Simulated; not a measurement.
# Relaxation around Te on the As site in AlAs

Te on the As site in AlAs, a crystal with space group F4̄3m: charge state −1, in a supercell of 54 atoms. The atoms were relaxed with r²SCAN.

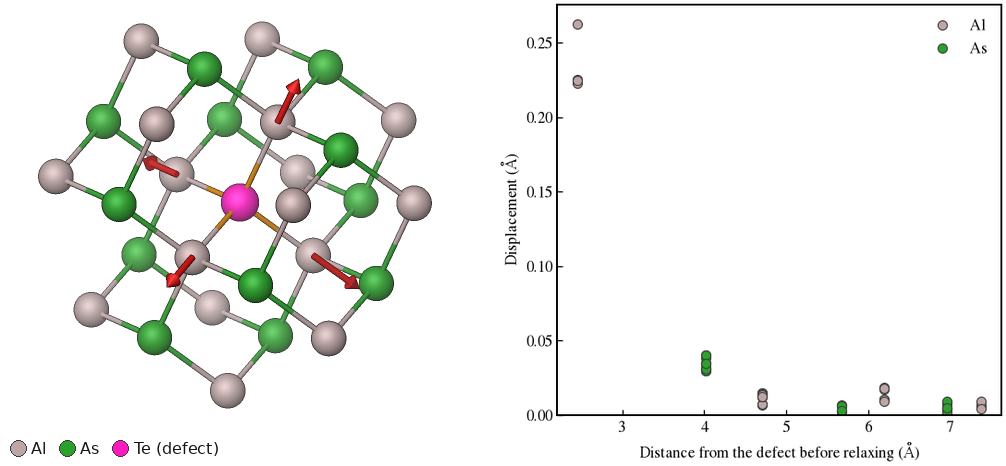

Left: the surroundings of the defect before relaxing, with arrows 6 times as long as the displacements. Right: how far each other atom moves.

The nearest neighbours of the Te atom are four Al. Their distance from it grows from 2.46 to 2.69 Å on average. The largest displacement of another atom is 0.26 Å; beyond 6.0 Å, half the shortest distance between a defect and its periodic image, no atom moves by more than 0.02 Å.

Measured cost: 10 min on 4 threads of Arm Neoverse V1, shared host (relaxation of atoms, r2SCAN, Al27TeAs26, 54 atoms, charge -1, k-mesh 2×2×2, cutoff 500 eV).
